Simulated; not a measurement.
# The band structure of HfO₂

HfO₂, tetragonal, space group P4₂/mnm (No. 136), a = 4.831 Å and c = 3.210 Å. The plot shows bands calculated with the r²SCAN functional (a plane-wave cutoff of 600 eV and 4 × 4 × 6 k-points). Dots are the computed points. Zero is the top of the valence band.

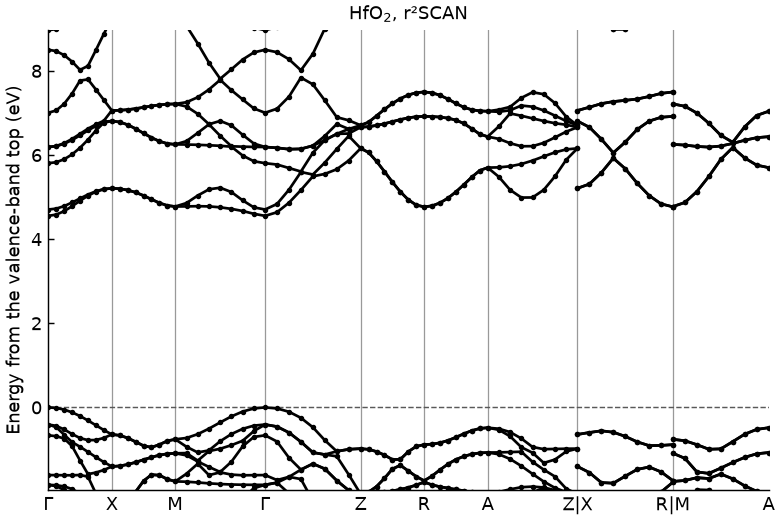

Both band edges lie at Γ on this path. The gap is 4.55 eV and direct on this path, to within 0.01 eV. No spin–orbit coupling is included, which for Hf changes the bands noticeably. This is not the usual form of HfO₂, which has the space group P2₁/c.

Run time: 31 s on 4 threads of Arm Neoverse N1, shared host (SCF, dense-mesh levels and bands, from a saved state, r2SCAN, HfO2, 6 atoms, k-mesh 4×4×6, cutoff 600 eV, dense mesh 10×10×14). The earlier runs whose files it reads are not counted.
